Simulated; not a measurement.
# Relaxation around Al on the Zn site in ZnO

Al on the Zn site in ZnO, a crystal with space group P6₃mc: neutral, in a supercell of 72 atoms whose total spin moment was set to 1 μB. The atoms were relaxed with r²SCAN.

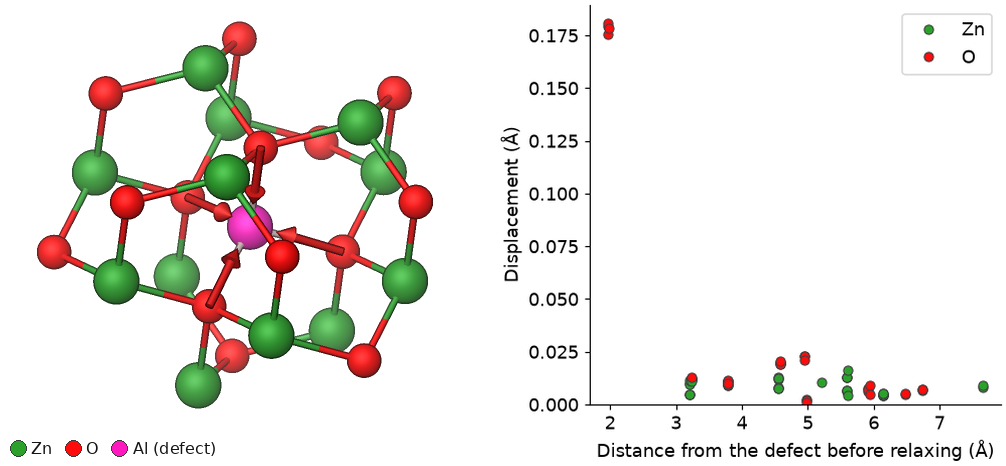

Left: the surroundings of the defect before relaxing, with arrows 8 times as long as the displacements. Right: how far each other atom moves.

The nearest neighbours of the Al atom are four O. Their distance from it shrinks from 1.97 to 1.79 Å on average. The largest displacement of another atom is 0.18 Å; beyond 4.9 Å, half the shortest distance between a defect and its periodic image, no atom moves by more than 0.03 Å.

Measured cost: 5.8 min on 4 threads of Arm Neoverse V2, shared host (relaxation of atoms, r2SCAN, spin-polarised, AlZn35O36, 72 atoms, k-mesh 1×1×1, cutoff 500 eV).
